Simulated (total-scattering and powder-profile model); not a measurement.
# What X-rays and neutrons weigh differently in Ba₂NiMoO₆

Ba₂NiMoO₆ in the cubic space group Fm3̄m; a = 8.049 Å. Both functions were computed from this structure, cut at Q = 22 Å⁻¹.

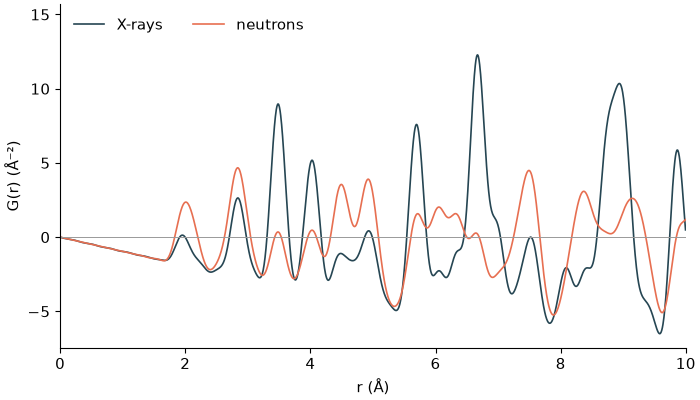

Every pair of atoms contributes at the same distance to both curves, but not with the same weight, since it counts by the product of what both atoms scatter. Ba–Ba pairs, nearest at 4.02 Å, have a weight of 5.93 with X-rays and 0.67 with neutrons (1 would be a pair of average scatterers). X-rays weigh atoms by their electrons (Ba 56, Mo 42, Ni 28 and O 8), neutrons by nuclear scattering lengths (Ba 5.1 fm, Mo 6.7 fm, Ni 10.3 fm and O 5.8 fm).
